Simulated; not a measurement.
Single-point calculation, with input and output: SrLaCoO4

- system: SrLaCoO4 (7 atoms in the cell)
- method: DFT PBE, scalar-relativistic, plane waves, PAW, spin-polarised

The structure derives from a Materials Project entry. Figures and captions count atoms from 1; the log counts them from 0 in places.

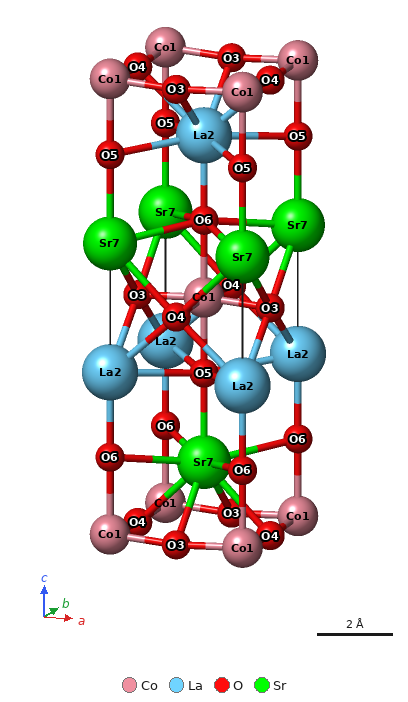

*The input geometry (ball-and-stick view of the cell 2 times as large as that of the calculation, set on its symmetry axes, seen slightly off an axis; atoms are numbered from 1 in the order of the input). An atom can appear more than once, as a periodic image.*

## Input file
```yaml
crystal:
  lattice:
    - [-1.93522418, 1.93522418, 6.3217155]
    - [1.93522418, -1.93522418, 6.3217155]
    - [1.93522418, 1.93522418, -6.3217155]
  atoms:
    - { symbol: Co, position: [0.002876, 0.002876, 0.0], spin: 4.0 }
    - { symbol: La, position: [0.358545, 0.358545, 0.0] }
    - { symbol: O, position: [0.994287, 0.494287, 0.5] }
    - { symbol: O, position: [0.494287, 0.994287, 0.5] }
    - { symbol: O, position: [0.8364745, 0.8364745, 0.0] }
    - { symbol: O, position: [0.1721515, 0.1721515, 0.0] }
    - { symbol: Sr, position: [0.641421, 0.641421, 0.0] }
basis:
  ecutwfc: 420
kpoints:
  mp_grid: { grid: [6, 6, 6] }
hamiltonian:
  xc: pbe
scf:
  occupations: { method: gaussian, width: 0.1 }
  lower_state_search: "off"
output:
  forces: true
  stress: true
  eigenvalues: true
  populations: true
magnetization:
  spin_polarized: true
```

Hardware: 8 threads of Arm Neoverse V2, 24 GiB of memory available, shared host.

Launch command:
```bash
dft run input.yaml --threads 8 --pin off --max-ram 14336MiB --backend cpu --events-out ev --progress --plain --runs-dir out
```

## Log
```
basis.fft_grid_basis auto: the FFT boxes are laid along the combinations [[1, 0, 1], [0, 1, 1], [0, 0, 1]] of the cell's own vectors, 3.870, 3.870 and 6.889 Å long. The dense box has 27×27×48 points. Along the cell's own vectors, as sized, it would have 48×48×48, 3.16 times as many. Of the 8 symmetry operations that the crystal satisfies within crystal.symmetry.tolerance (time reversal apart; of a slab, those that keep its plane) the dense box along the cell's own vectors carries 8, and the one as laid loses 6 of those. basis.fft_grid_basis: typed keeps the cell's own vectors: state it where this run's energies or levels are differenced outside the engine with another run's, or held beside a run that keeps those vectors.
La: projections on atomic orbitals take those of the free atom [Kr 4d10] 4f0 5s2 5p6 5d1 6s2, of charge +0.00 (hamiltonian.pseudopotentials.projection_atoms); the dataset's partial waves leave at most 1.9e-5 of an orbital's norm unspanned inside its sphere
Engine: dft, aarch64-unknown-linux-gnu
Pseudopotentials: kind: paw
Pseudopotential: Co, paw, valence charge 17, recommended cutoff 420 eV (normal), Co.paw
Pseudopotential: La, paw, valence charge 11, recommended cutoff 420 eV (normal), La.paw
Pseudopotential: O, paw, valence charge 6, recommended cutoff 420 eV (normal), O.paw
Pseudopotential: Sr, paw, valence charge 10, recommended cutoff 420 eV (normal), Sr.paw
Functional definition: PBE
  parameter kappa = 0.804
  parameter beta = 0.06672455060314922
  exchange = pbe_x(kappa = kappa, mu = beta*pi^2/3)
  correlation = pbe_c(beta = beta)
Crystal: 7 atoms, lattice volume = 94.702 Å³
Basis set: ecut = 420 eV, 1881 PW (Γ), FFT grids on a1+a3, a2+a3, a3, exchange–correlation on 54×54×96 points (8 copies of the dense FFT grid, shifted against one another)
Bands: 40, of which v1, the nominal top of the filled ones, is band 31 counted from 1 (30 counted from 0)
Symmetry: 8 space group operations
Space group: I4mm (ITA 107), of the structure as read, at distance tolerance 4.6e-5 Å
Magnetic group: BNS 107.227 (UNI 887), of the structure as read, at distance tolerance 4.6e-5 Å
k-points: 30 of 216 (time reversal used)
Non-local potential: Co, projectors of the file, l = 0: 3, l = 1: 2, l = 2: 3, l = 3: 1
Non-local potential: La, projectors of the file, l = 0: 3, l = 1: 2, l = 2: 2, l = 3: 3
Non-local potential: O, projectors of the file, l = 0: 2, l = 1: 2, l = 2: 1
Non-local potential: Sr, projectors of the file, l = 0: 3, l = 1: 2, l = 2: 2
PAW form: soft (Blöchl's): semilocal exchange-correlation on the pseudo side does not see the compensation charge
PAW one-centre angular grid: Co, 590 points (default); XC on 64 Gauss nodes
PAW one-centre angular grid: La, 590 points (default); XC on 64 Gauss nodes
PAW one-centre angular grid: O, 110 points (default); XC on 64 Gauss nodes
PAW one-centre angular grid: Sr, 110 points (default); XC on 64 Gauss nodes
Initial density: superposition of atomic densities (chi_scale 0.1, normalization cell, long waves kept (reshape's long-wave potential 0.09 eV rms))
Starting moments: Σ|m| = 4 μB on 1 of 7 sites
Initial wavefunctions: pseudopotential atomic-orbital guess
Functional: x = pbe(κ = 0.804, μ = 0.2195149727645171), c = pbe(β = 0.06672455060314922)
SCF iter   1: F=—  HF=-17197.425611 eV  |F-HF|=—  |Δ(HF+E_count)|=         —  Δρ=9.17e-2 (↑5.60e-2 ↓9.17e-2)  dr2=7.02e0  dr2_m=3.30e0  M=2.691 μB ∫|m|=2.709 μB  β_m=0.30  ethr=3.10e-3  ⟨swp⟩=7.0  Hψ=9822  notcnv=0
preconditioner: auto → Kerker (q_TF=auto, 2.542 Å⁻¹)  [metal: Δε(μ)=0.031 eV  Ē_g=10.414 eV  σ=0.100 eV  W_gap=0.17  n_scr=32 (ndim 8)  ℏωp=27.0 eV  f_vac=0.000  D(μ)=4.59/eV (n_scr^D=32)]
spin=Collinear: Kerker preconditioning applied to the charge; magnetization (m = ρ↑ − ρ↓) channel mixes plain (no charge-response kernel on spin).
SCF iter   2: F=—  HF=-17196.918081 eV  |F-HF|=—  |Δ(HF+E_count)|=   5.08e-1  Δρ=3.81e-2 (↑3.81e-2 ↓2.43e-2)  dr2=2.55e0  dr2_m=4.43e-1  M=3.166 μB ∫|m|=3.175 μB  β_m=0.30  ethr=3.10e-3  ⟨swp⟩=2.2  Hψ=4205  notcnv=0  defer=132
SCF iter   3: F=—  HF=-17196.875357 eV  |F-HF|=—  |Δ(HF+E_count)|=   4.27e-2  Δρ=3.33e-2 (↑3.14e-2 ↓3.33e-2)  dr2=1.21e0  dr2_m=7.21e-1  M=2.858 μB ∫|m|=2.878 μB  β_m=0.30  ethr=3.10e-3  ⟨swp⟩=2.1  Hψ=3074  notcnv=0  defer=149
SCF iter   4: F=—  HF=-17196.791423 eV  |F-HF|=—  |Δ(HF+E_count)|=   8.39e-2  Δρ=2.46e-2 (↑2.46e-2 ↓2.19e-2)  dr2=3.17e-1  dr2_m=4.25e-1  M=2.806 μB ∫|m|=2.832 μB  β_m=0.30  ethr=1.96e-3  ⟨swp⟩=2.7  Hψ=4375  notcnv=0  defer=171
SCF iter   5: F=—  HF=-17196.788933 eV  |F-HF|=—  |Δ(HF+E_count)|=   2.49e-3  Δρ=2.97e-2 (↑2.34e-2 ↓2.97e-2)  dr2=6.46e-2  dr2_m=5.95e-1  M=2.543 μB ∫|m|=2.589 μB  β_m=0.30  ethr=5.12e-4  ⟨swp⟩=2.3  Hψ=4430  notcnv=0  defer=180
SCF iter   6: F=—  HF=-17196.844807 eV  |F-HF|=—  |Δ(HF+E_count)|=   5.59e-2  Δρ=2.50e-2 (↑2.20e-2 ↓2.50e-2)  dr2=2.80e-2  dr2_m=4.74e-1  M=2.430 μB ∫|m|=2.487 μB  β_m=0.30  ethr=1.04e-4  ⟨swp⟩=2.1  Hψ=4182  notcnv=0  defer=182
SCF iter   7: F=—  HF=-17196.879263 eV  |F-HF|=—  |Δ(HF+E_count)|=   3.45e-2  Δρ=2.30e-2 (↑2.03e-2 ↓2.30e-2)  dr2=1.92e-2  dr2_m=4.06e-1  M=2.296 μB ∫|m|=2.363 μB  β_m=0.30  ethr=4.52e-5  ⟨swp⟩=2.1  Hψ=3212  notcnv=0  defer=182
SCF iter   8: F=—  HF=-17196.902896 eV  |F-HF|=—  |Δ(HF+E_count)|=   2.36e-2  Δρ=1.93e-2 (↑1.85e-2 ↓1.93e-2)  dr2=8.36e-3  dr2_m=3.08e-1  M=2.207 μB ∫|m|=2.280 μB  β_m=0.30  ethr=3.10e-5  ⟨swp⟩=1.5  Hψ=2693  notcnv=0  defer=182
SCF iter   9: F=—  HF=-17196.921195 eV  |F-HF|=—  |Δ(HF+E_count)|=   1.83e-2  Δρ=1.56e-2 (↑1.56e-2 ↓1.31e-2)  dr2=5.92e-3  dr2_m=1.79e-1  M=2.180 μB ∫|m|=2.254 μB  β_m=0.30  ethr=1.35e-5  ⟨swp⟩=2.0  Hψ=3501  notcnv=0  defer=182
SCF iter  10: F=—  HF=-17196.933332 eV  |F-HF|=—  |Δ(HF+E_count)|=   1.21e-2  Δρ=1.46e-2 (↑1.38e-2 ↓1.46e-2)  dr2=3.82e-3  dr2_m=1.75e-1  M=2.083 μB ∫|m|=2.163 μB  β_m=0.30  ethr=9.56e-6  ⟨swp⟩=1.5  Hψ=2529  notcnv=0  defer=182
SCF iter  11: F=—  HF=-17196.943431 eV  |F-HF|=—  |Δ(HF+E_count)|=   1.01e-2  Δρ=1.27e-2 (↑1.13e-2 ↓1.27e-2)  dr2=4.21e-3  dr2_m=1.24e-1  M=2.043 μB ∫|m|=2.123 μB  β_m=0.30  ethr=6.16e-6  ⟨swp⟩=1.6  Hψ=2725  notcnv=0  defer=177
SCF iter  12: F=—  HF=-17196.950094 eV  |F-HF|=—  |Δ(HF+E_count)|=   6.66e-3  Δρ=9.69e-3 (↑9.13e-3 ↓9.69e-3)  dr2=6.53e-4  dr2_m=7.68e-2  M=2.026 μB ∫|m|=2.104 μB  β_m=0.30  ethr=6.16e-6  ⟨swp⟩=2.0  Hψ=2884  notcnv=0  defer=177
Mixer restart at iter 12: flushing history
spin-set hold released at iteration 12 (site moments contracting): the magnetisation degrees of freedom join the quasi-Newton model from the next iteration; the mixer history was flushed
SCF iter  13: F=—  HF=-17196.954857 eV  |F-HF|=—  |Δ(HF+E_count)|=   4.76e-3  Δρ=7.93e-3 (↑7.31e-3 ↓7.93e-3)  dr2=9.34e-4  dr2_m=5.03e-2  M=2.010 μB ∫|m|=2.086 μB  β_m=0.51  ethr=1.05e-6  ⟨swp⟩=2.0  Hψ=3518  notcnv=0  defer=177
SCF iter  14: F=—  HF=-17196.962418 eV  |F-HF|=—  |Δ(HF+E_count)|=   7.56e-3  Δρ=1.39e-3 (↑1.39e-3 ↓5.28e-4)  dr2=1.23e-3  dr2_m=4.10e-4  M=1.988 μB ∫|m|=2.051 μB  β_m=0.55  ethr=1.05e-6  ⟨swp⟩=2.4  Hψ=4185  notcnv=0  defer=177
SCF iter  15: F=—  HF=-17196.962399 eV  |F-HF|=—  |Δ(HF+E_count)|=   1.86e-5  Δρ=6.11e-4 (↑4.29e-4 ↓6.11e-4)  dr2=9.45e-4  dr2_m=6.01e-5  M=1.978 μB ∫|m|=2.040 μB  β_m=0.51  ethr=1.05e-6  ⟨swp⟩=2.0  Hψ=4332  notcnv=0  defer=177
SCF iter  16: F=—  HF=-17196.962327 eV  |F-HF|=—  |Δ(HF+E_count)|=   7.23e-5  Δρ=2.24e-4 (↑1.64e-4 ↓2.24e-4)  dr2=1.47e-4  dr2_m=2.01e-5  M=1.981 μB ∫|m|=2.042 μB  β_m=0.76  ethr=1.05e-6  ⟨swp⟩=2.0  Hψ=2372  notcnv=0  defer=177
SCF iter  17: F=—  HF=-17196.962343 eV  |F-HF|=—  |Δ(HF+E_count)|=   1.65e-5  Δρ=1.66e-4 (↑1.32e-4 ↓1.66e-4)  dr2=6.17e-5  dr2_m=3.52e-6  M=1.983 μB ∫|m|=2.043 μB  β_m=0.70  ethr=2.38e-7  ⟨swp⟩=2.0  Hψ=2941  notcnv=0  defer=177
SCF iter  18: F=—  HF=-17196.962217 eV  |F-HF|=—  |Δ(HF+E_count)|=   1.26e-4  Δρ=5.36e-5 (↑2.53e-5 ↓5.36e-5)  dr2=9.96e-6  dr2_m=4.22e-7  M=1.982 μB ∫|m|=2.043 μB  β_m=0.78  ethr=9.96e-8  ⟨swp⟩=2.0  Hψ=3565  notcnv=0  defer=177
SCF iter  19: F=—  HF=-17196.962217 eV  |F-HF|=—  |Δ(HF+E_count)|=   3.62e-7  Δρ=5.94e-5 (↑4.24e-5 ↓5.94e-5)  dr2=8.32e-6  dr2_m=1.64e-7  M=1.982 μB ∫|m|=2.043 μB  β_m=0.89  ethr=1.61e-8  ⟨swp⟩=2.0  Hψ=4092  notcnv=0  defer=177
SCF iter  20: F=—  HF=-17196.962217 eV  |F-HF|=—  |Δ(HF+E_count)|=   3.43e-7  Δρ=3.16e-5 (↑2.13e-5 ↓3.16e-5)  dr2=2.50e-6  dr2_m=5.28e-8  M=1.982 μB ∫|m|=2.043 μB  β_m=0.76  ethr=1.34e-8  ⟨swp⟩=1.0  Hψ=2246  notcnv=0  defer=177
SCF iter  21: F=—  HF=-17196.962216 eV  |F-HF|=—  |Δ(HF+E_count)|=   2.97e-7  Δρ=6.52e-6 (↑6.51e-6 ↓6.52e-6)  dr2=1.80e-7  dr2_m=5.54e-9  M=1.983 μB ∫|m|=2.043 μB  β_m=0.73  ethr=4.03e-9  ⟨swp⟩=2.0  Hψ=2809  notcnv=0  defer=177
SCF iter  22: F=—  HF=-17196.962216 eV  |F-HF|=—  |Δ(HF+E_count)|=   1.79e-9  Δρ=8.16e-6 (↑4.48e-6 ↓8.16e-6)  dr2=1.03e-7  dr2_m=5.89e-9  M=1.983 μB ∫|m|=2.043 μB  β_m=0.68  ethr=1.61e-10  ⟨swp⟩=10.7  Hψ=11079  notcnv=0
SCF iter  23: F=-17196.962216 eV  HF=-17196.962216 eV  |F-HF|=6.71e-9  |Δ(HF+E_count)|=   9.41e-9  Δρ=2.46e-6 (↑1.28e-6 ↓2.46e-6)  dr2=1.24e-8  dr2_m=1.35e-9  M=1.983 μB ∫|m|=2.043 μB  ethr=1.61e-10  ⟨swp⟩=3.8  Hψ=6976  notcnv=0
SCF 1 converged in 23 iterations: F = -17196.962216 eV  dr2 = 1.24e-8
  greatest PAW one-centre occupation: 1.001 electrons in one spin orbital (limit 2), on the Co atom at site 0 (counted from 0), in its partial waves of l = 1
```

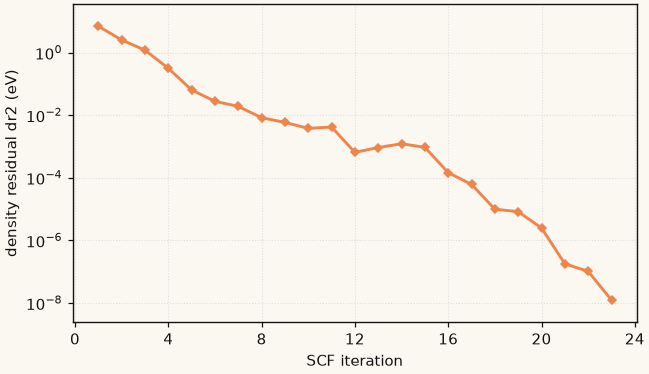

*Convergence of the self-consistent field: density residual dr2 against the SCF iteration.*

The residual falls almost steadily, with no more than small rises.

```
SCF converged after 23 iterations
Magnetization: 1.9826 μB (31.9913 up, 30.0087 down)
Absolute magnetization: 2.0449 μB (∫|ρ↑−ρ↓|, with the PAW one-centre terms)
Spin contamination: 0.0382 ħ² per cell (⟨S²⟩ above its minimum at these occupations)
Per-site moments (μB) at R_I (Å): [(1.6490708529233238, 0.7995358199619522), (0.0037276075978677665, 0.9721195093906312), (0.08970803077126738, 0.7995358199619522), (0.08970803077126685, 0.7995358199619522), (0.0049780533478941584, 0.8678529269629314), (0.01875654563184274, 0.8828420304992063), (0.0008948850506358852, 1.017285005780381)]
Free energy (F): -17196.962216 eV
Harris-Foulkes:  -17196.962216 eV  (|F-HF|=6.71e-9)
Internal energy: -17196.941956 eV  (E = F + TS)
E sigma→0 (E₀):  -17196.952086 eV
Entropy (-TS):   -0.020260 eV (-2.894 meV/atom)
Fermi energy:    11.285725 eV
--- Per-component energies (eV) ---
  E_band       = -391.456732
  E_kinetic    = 1582.722153
  E_local      = -6773.889729  (includes V_loc(G=0)·N_el)
  E_nonlocal   = 945.337131
  E_hartree    = 2737.132816
  E_xc         = -767.297814
  E_vxc        = -892.057654  (∫ρ·V_xc dr)
  E_paw        = -10254.615391  (= ΣΔE_a)
  E_vpaw       = -727.845447  (= ΣTr[D̂ρ^β])
  E_aug_tail   = 0.009688  (compensation charges beyond the density's cutoff)
  E_ewald      = -4666.340812
  E_smearing   = -0.020260  (= −TS)
  E_closure    = 0.000000  (closes the sum)
  Σ components = -17196.962216   (vs F -17196.962216, Δ=0.00e0)
--- Forces (eV/Å), atoms counted from 1 ---
  atom   1  Co     0.00000000    -0.00000000    -0.21973029
  atom   2  La    -0.00000000     0.00000000     0.20357460
  atom   3  O      0.00000000     0.00000000     0.08194682
  atom   4  O      0.00000000     0.00000000     0.08194682
  atom   5  O     -0.00000000     0.00000000     0.06989808
  atom   6  O     -0.00000000    -0.00000000    -0.11286759
  atom   7  Sr     0.00000000    -0.00000000    -0.10475197
  max |Σ_I F_I| component: 1.65e-5 eV/Å
--- Stress (GPa, compression-positive) ---
       -4.236057       0.000000       0.000000
        0.000000      -4.236057      -0.000000
        0.000000       0.000000      -3.209100
  P = ⅓ Tr σ = -3.8937 GPa (-38.937 kbar)
--- Band table (eV; the first three rows and the last of 60) ---
  k-point 0 ↑: bands = ["-85.3931", "-48.7666", "-48.7666", "-48.3786", "-22.3937", "-20.2234", "-7.9915", "-6.4799", "-6.2405", "-5.9109", "-4.3658", "-4.3658", "-3.9704", "-3.7664", "-3.7664", "-2.8514", "6.2521", "6.2521", "6.7222", "7.0424", "7.7288", "8.1689", "8.1689", "8.3695", "8.8303", "8.8303", "9.4009", "9.5452", "9.5452", "9.6321", "9.6741", "9.6741", "10.3886", "13.6278", "14.4722", "14.6856", "14.8727", "14.8771", "14.8771", "14.9509"]
  k-point 1 ↑: bands = ["-85.3931", "-48.7668", "-48.7668", "-48.3785", "-22.3819", "-20.1929", "-7.8079", "-6.6782", "-6.4251", "-6.1289", "-4.4165", "-4.1906", "-4.0008", "-3.7419", "-3.4309", "-2.9339", "5.6119", "6.0120", "6.4348", "6.9969", "7.3365", "7.3631", "8.1856", "8.4133", "8.7163", "8.7610", "9.2471", "9.4049", "9.5294", "9.6263", "9.8651", "10.8853", "10.9369", "13.9790", "14.6110", "14.6824", "14.7570", "14.8210", "14.8447", "14.8964"]
  k-point 2 ↑: bands = ["-85.3931", "-48.7672", "-48.7672", "-48.3785", "-22.3594", "-20.1338", "-7.4278", "-7.0157", "-6.3706", "-6.1793", "-4.5831", "-4.2822", "-4.0957", "-3.6813", "-3.5810", "-3.1108", "4.6621", "5.4490", "5.9269", "6.5977", "7.0248", "7.1863", "8.1926", "8.5260", "8.7142", "8.9849", "9.2659", "9.4175", "9.9451", "10.1391", "10.1993", "11.4917", "12.6043", "14.4393", "14.5832", "14.5965", "14.7390", "14.7622", "14.8486", "14.8690"]
  k-point 29 ↓: bands = ["-83.2791", "-46.6607", "-46.6607", "-46.4020", "-22.3914", "-20.2213", "-7.9248", "-6.2926", "-6.1826", "-5.6372", "-4.3868", "-4.3868", "-4.0764", "-3.7365", "-3.7365", "-3.0083", "6.3826", "6.3826", "7.3075", "7.7614", "7.9988", "8.4183", "8.4183", "8.9094", "8.9094", "8.9504", "9.6253", "9.6253", "10.0637", "10.8075", "10.8075", "11.5107", "12.4289", "13.2209", "14.4647", "14.6943", "14.8598", "14.8598", "14.9513", "14.9513"]
--- Löwdin populations: 7 sites ---
  site symbol       q [e]    m [muB]
     0     Co     15.8221     1.6842
     1     La     10.2056     0.0070
     2      O      6.7840     0.1245
     3      O      6.7840     0.1245
     4      O      6.7961     0.0116
     5      O      6.9303     0.0263
     6     Sr      8.2649     0.0012
  spilling = 0.006663 (of n_electrons = 62.000000)
```

## File populations.tsv
```
# site	symbol	l	j	q_up	q_dn
# orbitals = lowdin
# n_electrons = 62.000000
# spilling = 0.006663
# projection_atom_La: [Kr 4d10] 4f0 5s2 5p6 5d1 6s2
0	Co	0_3S	-	0.990988	0.991267
0	Co	0_4S	-	0.238156	0.230743
0	Co	1_3P	-	2.997899	2.997657
0	Co	2_3D	-	4.526137	2.849265
1	La	0_5S	-	0.966463	0.966254
1	La	0_6S	-	0.185996	0.184085
1	La	1_5P	-	2.975578	2.973627
1	La	2_5D	-	0.831997	0.828945
1	La	3_4F	-	0.146269	0.146420
2	O	0_2S	-	0.904211	0.884365
2	O	1_2P	-	2.550017	2.445368
3	O	0_2S	-	0.904211	0.884365
3	O	1_2P	-	2.550017	2.445368
4	O	0_2S	-	0.899362	0.896122
4	O	1_2P	-	2.504489	2.496096
5	O	0_2S	-	0.910511	0.905343
5	O	1_2P	-	2.567767	2.546676
6	Sr	0_4S	-	0.975578	0.975371
6	Sr	0_5S	-	0.173353	0.172859
6	Sr	1_4P	-	2.984101	2.983627
```

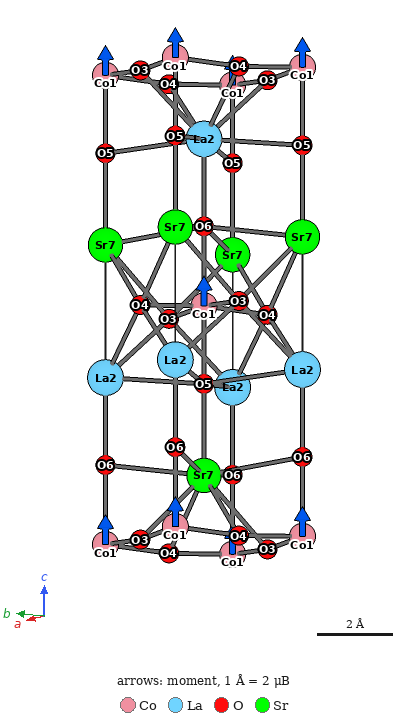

*Magnetic moments of the sites as blue arrows (ball-and-stick view of the cell 2 times as large as that of the calculation, set on its symmetry axes, seen at an oblique angle; atoms are numbered from 1 in the order of the input); small moments hardly show. The run is collinear, so the axis drawn is arbitrary.*

Site moments: Co1 (1.65 μB); O3, O4 (0.09 μB). They are counted near the atoms and needn't add up to the moment of the cell.

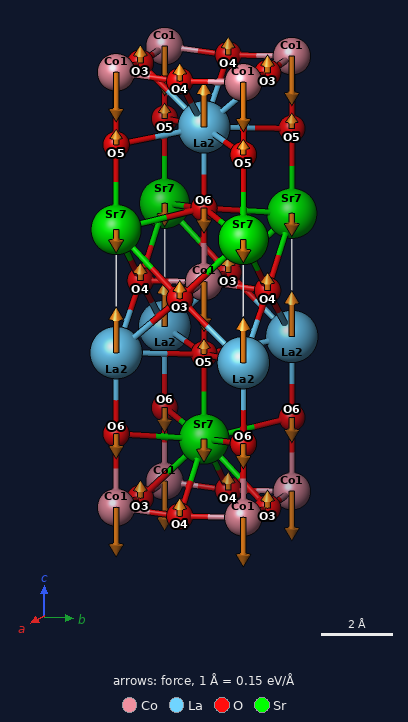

*Forces on the atoms as orange arrows (ball-and-stick view of the cell 2 times as large as that of the calculation, set on its symmetry axes, seen slightly off an axis; atoms are numbered from 1 in the order of the input).*

The largest act on Co1 (0.22 eV/Å); La2 (0.20 eV/Å); O6 (0.11 eV/Å); Sr7 (0.10 eV/Å), among others. The geometry is not a stationary point of this energy.

## Results in brief

```json
{"quantity": "outcome", "value": "converged"}
{"quantity": "space group (tolerance 0.01 Å)", "value": "I4mm (107)"}
{"quantity": "electrons treated", "value": "62"}
{"quantity": "free energy", "value": "−17196.9622 eV"}
{"quantity": "Fermi energy", "value": "11.286 eV"}
{"quantity": "gap on the k-point mesh", "value": "none (metallic)"}
{"quantity": "net moment of the cell", "value": "1.98 μB"}
{"quantity": "integrated absolute moment", "value": "2.04 μB"}
{"quantity": "pressure", "value": "−3.89 GPa"}
{"quantity": "largest force (length of the vector)", "value": "0.220 eV/Å"}
{"quantity": "wall time", "value": "7.5 s (CPU time 52 s)"}
{"quantity": "peak memory", "value": "0.6 GiB"}
```

## Remarks

The electronic state found may not be the lowest one.
